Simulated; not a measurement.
# Where the states of SiC lie

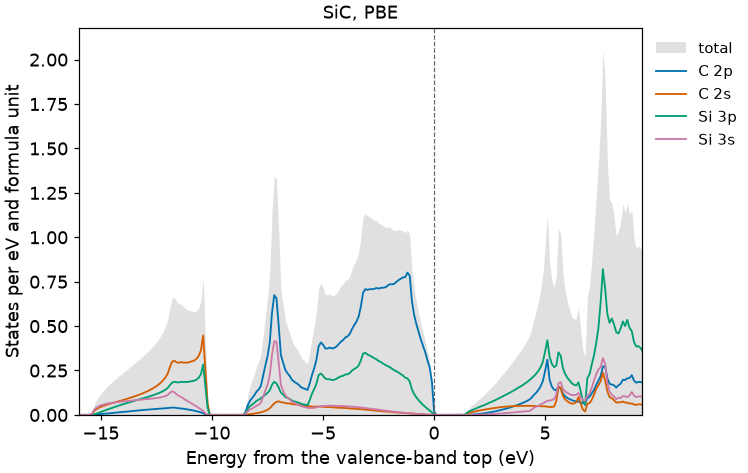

Moissanite 3C (SiC) (space group F4̄3m, No. 216), with a = 4.358 Å. Computed with PBE (a plane-wave cutoff of 420 eV and 16 × 16 × 16 k-points); the density of states was taken on 22 × 22 × 22 k-points. Zero is the top of the valence band.

At the top of the valence band, within 1 eV of its edge, the states are mainly C 2p (82 %) with Si 3p (14 %). A gap of 1.4 eV follows; the lowest empty states (up to 1.5 eV above the edge) are a mix of Si 3p (48 %) and C 2s (25 %). Two groups of filled states stand apart in the plot, 1.7 eV from each other: 6 electrons per formula unit between −8.5 and 0.0 eV (C 2p leads) and 2 electrons per formula unit between −15.4 and −10.2 eV (C 2s leads).

PBE as a rule gives too small a gap.

Run time: 6.2 s on 4 threads of Intel Xeon at 2.50GHz (Skylake/Cascade Lake), shared host (SCF and DOS, PBE, SiC, 2 atoms, k-mesh 16×16×16, cutoff 420 eV, dense mesh 22×22×22).
